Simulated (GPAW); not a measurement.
# SrSi: near-edge structure at the Si K edge

SrSi (space group Cmcm, No. 63), a = 4.830 Å, b = 11.330 Å and c = 4.040 Å. Nearest to the absorbing atom are two Si at 2.51 Å. GPAW gave the spectrum, with LDA and dipole transitions into the empty bands. One of the 16 atoms of the repeated cell carries a core hole, and the excited electron sits in the lowest empty state. Each line is drawn as a Gaussian of 0.9 eV full width that widens to 3.5 eV at 25 eV.

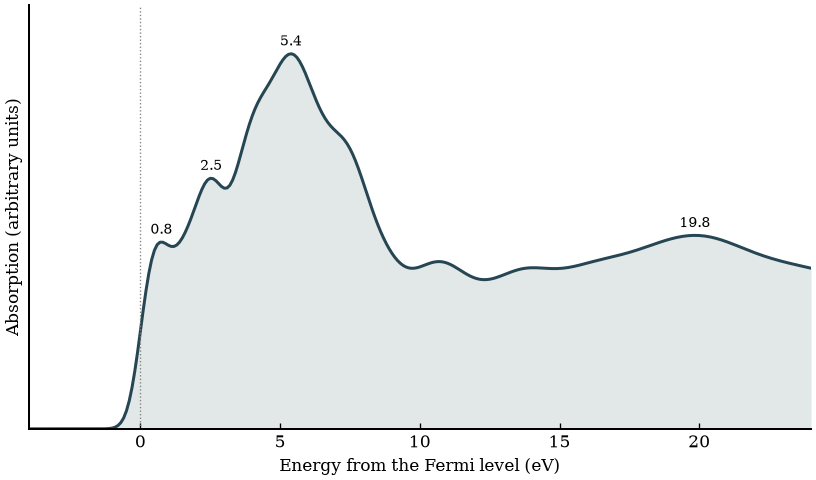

Since the electron starts in a 1s level, only empty states of p character at the Si atom show. The strongest maximum lies 5.4 eV above the Fermi level, with others at 0.8 eV, 2.5 eV, 10.7 eV and 19.8 eV. The cell is small for a core hole: its images are 7.4 Å away.

Values given without a source come from calculations.

Run times and hardware (GPAW, LDA, SrSi, cutoff 430 eV), all on 4 MPI ranks of Arm Neoverse V2, shared host:

| run | atoms | k-mesh | spectrum's k-mesh | empty bands | core hole | wall time |
| --- | --- | --- | --- | --- | --- | --- |
| SCF | 4 | 6×6×6 | – | – | – | 13 s |
| core-level spectrum | 16 | 4×4×3 | 5×5×4 | 265 | XCH | 25 min |
